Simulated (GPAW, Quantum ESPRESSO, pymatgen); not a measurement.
# TiSb2: is the PBEsol cell converged?, part 2 of 2

A determination of TiSb2 (doi:10.1021/ic070284p, 2007; from the Crystallography Open Database) has the symmetry I4/mcm by its coordinates and, in the standard setting, a = 6.6600 Å, c = 5.8180 Å, at 293 K. Of 1 other database entry left by a screen for date, conditions and known doubts (one for each paper, copies merged, outliers from papers on other subjects dropped), 1 agrees within 0.3 % on the edges; its volume differs by -0.4 %. The calculations give a static lattice, without the thermal and zero-point expansion that the measured cell holds, so a cell somewhat smaller than measured can be the better one. Before PBEsol is judged against this, how far do numerical settings move its result?

Plane-wave DFT relaxations.

So far. Step 3 (PBEsol, k-mesh 4×4×4): PBEsol, k-mesh 4×4×4: volume error -2.3 %, against -2.4 % for PBEsol; the edges move by 0.09 % at most. Step 4 (PBEsol, cutoff 735 eV): PBEsol, cutoff 735 eV: volume error -2.4 %, against -2.4 % for PBEsol; the edges move by 0.04 % at most.

**5. PBEsol, k-mesh 6×6×6**

Level of this step: DFT, PBEsol, plane waves, GBRV 1.5 ultrasoft potentials, scalar-relativistic, no spin, cell and ions relaxed at zero pressure, no thermal or zero-point expansion (Quantum ESPRESSO).

This run takes the base input with another k-mesh, to see whether the cell has converged in Brillouin-zone sampling.

File pw.in:

```
&control
  calculation = 'vc-relax'
  pseudo_dir = './'
  outdir = './tmp'
  disk_io = 'none'
  tstress = .true.
  tprnfor = .true.
  forc_conv_thr = 3.89e-04
  etot_conv_thr = 1.0e-4
  nstep = 60
/
&system
  ibrav = 0
  nat = 6
  ntyp = 2
  ecutwfc = 40
  ecutrho = 240
  occupations = 'smearing'
  smearing = 'fd'
  degauss = 0.00367
/
&electrons
  conv_thr = 3.0e-08
  mixing_beta = 0.4
  electron_maxstep = 120
/
&ions
/
&cell
  press_conv_thr = 0.15
/
ATOMIC_SPECIES
  Ti 47.867 ti_pbesol_v1.4.uspp.F.UPF
  Sb 121.760 sb_pbesol_v1.4.uspp.F.UPF
CELL_PARAMETERS angstrom
  -3.33000000 3.33000000 2.90900000
  3.33000000 -3.33000000 2.90900000
  3.33000000 3.33000000 -2.90900000
ATOMIC_POSITIONS crystal
  Ti 0.25000000 0.25000000 0.00000000
  Ti 0.75000000 0.75000000 0.00000000
  Sb 0.65156000 0.15156000 0.80312000
  Sb 0.15156000 0.34844000 0.50000000
  Sb 0.34844000 0.84844000 0.19688000
  Sb 0.84844000 0.65156000 0.50000000
K_POINTS automatic
  6 6 6 0 0 0
```

On the command line:

```console
$ OMP_NUM_THREADS=1 mpirun -n 4 pw.x -nk 4 -in pw.in > pw.x.log
```

What it wrote:

```text
[banner, memory and clock lines left out]
Program PWSCF v.7.5 starts

          URL

     Message from routine setup:
     using ibrav=0 with symmetry is DISCOURAGED, use correct ibrav instead

     G-vector sticks info

     bravais-lattice index     =            0
     lattice parameter (alat)  =      10.4603  a.u.
     unit-cell volume          =     870.7406 (a.u.)^3
     number of atoms/cell      =            6
[...]
Computing stress (Cartesian axis) and pressure

     negative rho (up, down):  1.331E-03 0.000E+00
          total   stress  (Ry/bohr**3)                   (kbar)     P=        0.20
[...]
0.00000000   0.00000060   0.00000000            0.00        0.09        0.00
   0.00000000   0.00000000   0.00000279            0.00        0.00        0.41

     Message from routine punch:
     Nothing written, as per user request (disk_io='none')

     [... timings left out ...]
[key lines of the parts left out:]
!    total energy              =    -976.89865214 Ry
the Fermi energy is    14.1257 ev
convergence has been achieved in  14 iterations
```

Wall time 6.2 min (4 MPI ranks of Arm Neoverse V1, shared host); peak memory 0.55 GiB.

Conventional cell: a = 6.6494 Å (-0.16 %), c = 5.6942 Å (-2.13 %); volume 20.980 Å³ an atom.

PBEsol, k-mesh 6×6×6: volume error -2.4 %, against -2.4 % for PBEsol; the edges move by 0.37 % at most.

**6. PBEsol, cutoff 408 eV**

This run takes the base input with another plane-wave cutoff, for wavefunctions and density alike. Stress converges more slowly with the basis than energy does, so cells feel a low cutoff first.

Changes to pw.in since step 5:

```diff
@@ -15,4 +15,4 @@
   ntyp = 2
-  ecutwfc = 40
-  ecutrho = 240
+  ecutwfc = 30
+  ecutrho = 180
   occupations = 'smearing'
@@ -46,2 +46,2 @@
 K_POINTS automatic
-  6 6 6 0 0 0
+  8 8 8 0 0 0
```

What it wrote:

```text
[banner, memory and clock lines left out]
Program PWSCF v.7.5 starts

          URL

     Message from routine setup:
     using ibrav=0 with symmetry is DISCOURAGED, use correct ibrav instead

     G-vector sticks info

     bravais-lattice index     =            0
     lattice parameter (alat)  =      10.4603  a.u.
     unit-cell volume          =     870.7406 (a.u.)^3
     number of atoms/cell      =            6
[...]
Computing stress (Cartesian axis) and pressure

     negative rho (up, down):  2.104E-03 0.000E+00
          total   stress  (Ry/bohr**3)                   (kbar)     P=     -129.99
[...]
-0.00000000  -0.00085325  -0.00000000           -0.00     -125.52       -0.00
  -0.00000000  -0.00000000  -0.00094440           -0.00       -0.00     -138.93

     Message from routine punch:
     Nothing written, as per user request (disk_io='none')

     [... timings left out ...]
[key lines of the parts left out:]
!    total energy              =    -976.75707105 Ry
the Fermi energy is    15.5593 ev
convergence has been achieved in  14 iterations
```

Run time: 6 min. Hardware: 4 MPI ranks; peak memory 0.48 GiB.

Conventional cell: a = 6.4623 Å (-2.97 %), c = 5.5775 Å (-4.13 %); volume 19.410 Å³ an atom.

The last calculation, on a fresh basis, leaves -13.00 GPa. So large a residue means that the walk and the final basis disagree, and the cell can't be trusted at this setting.

PBEsol, cutoff 408 eV: volume error -9.7 %, against -2.4 % for PBEsol; the edges move by 2.65 % at most.

It is left out of the comparison.

**7. LDA (GPAW)**

The next run changes the settings shown in the input.

An ASE script drives it: GPAW 26.7.0, plane waves to 700 eV, k-mesh 8×8×8, Fermi–Dirac 0.05 eV, symmetry fixed, BFGS on atoms and cell to 0.01 eV/Å.

On the command line:

```console
$ OMP_NUM_THREADS=1 mpirun -n 4 gpaw python run.py > run.log
```

What it wrote:

```text
Step     Time          Energy          fmax
BFGS:    0 --:--:--      -38.265621        0.709992
BFGS:    1 --:--:--      -38.284144        0.658200
BFGS:    2 --:--:--      -38.367949        0.103828
[...]
BFGS:    8 --:--:--      -38.371420        0.051105
BFGS:    9 --:--:--      -38.371829        0.040448
```

The run was cut off at its time limit.

The time limit ended the run. More cores or a longer limit might finish it.

**8. All runs together**

```tsv
run	Δa (%)	Δc (%)	c/a	ΔV (%)	largest atom shift from the start (Å)	wall time
PBEsol	-0.33	-1.77	0.8610	-2.4	0.013	11 min
PBEsol, k-mesh 4×4×4	-0.32	-1.68	0.8616	-2.3	0.010	3.2 min
PBEsol, cutoff 735 eV	-0.32	-1.73	0.8613	-2.4	0.013	15 min
PBEsol, k-mesh 6×6×6	-0.16	-2.13	0.8563	-2.4	0.012	6.2 min
```

The measured c/a is 0.8736. Shifts are changes of fractional coordinates times the final cell. Quantum ESPRESSO times are on 4 MPI ranks of Arm Neoverse V1, shared host.

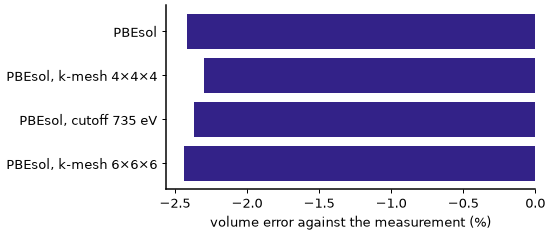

Volume error of each run; bars to the left are cells smaller than measured.

**9. Results**

```json
{
  "measured volume": "21.505 Å³ an atom",
  "PBEsol, base settings": "20.986 Å³ an atom (-2.4 %)",
  "range over the runs of the table": "-2.4 to -2.3 %"
}
```

What this shows: Among the runs of the table, settings move the PBEsol volume by 0.1 points at most (PBEsol, k-mesh 4×4×4) and single edges by 0.36 %, against a volume error of -2.4 % in the base run. A higher cutoff moves no edge by more than 0.04 %; the mesh wasn't tightened in the runs shown. Thermal and zero-point motion add to the measured volume, from a few tenths of a percent in stiff or open networks to a few percent in soft salts, soft metals and crystals of the lightest elements. A static lattice lacks it, so the fair target lies below the measured volume, by an amount that wasn't calculated. The other entries differ from the reference by up to 0.4 % in volume. The series held 9 more runs that this account leaves out, of which 2 used unsound settings on purpose and 2 others didn't finish. Their results may lie outside the ranges given here.

[Logs are printed without paths, hosts, clocks, repeated set-up lines and the standing remarks that a program may print on its own settings, such as how far it seeks lower states.]

[Hosts, paths, dates, database ids (printed as entryN), source tags and the programs' standing remarks are cut or masked in the printed files.]

[Quantum ESPRESSO's closing line is left out.]
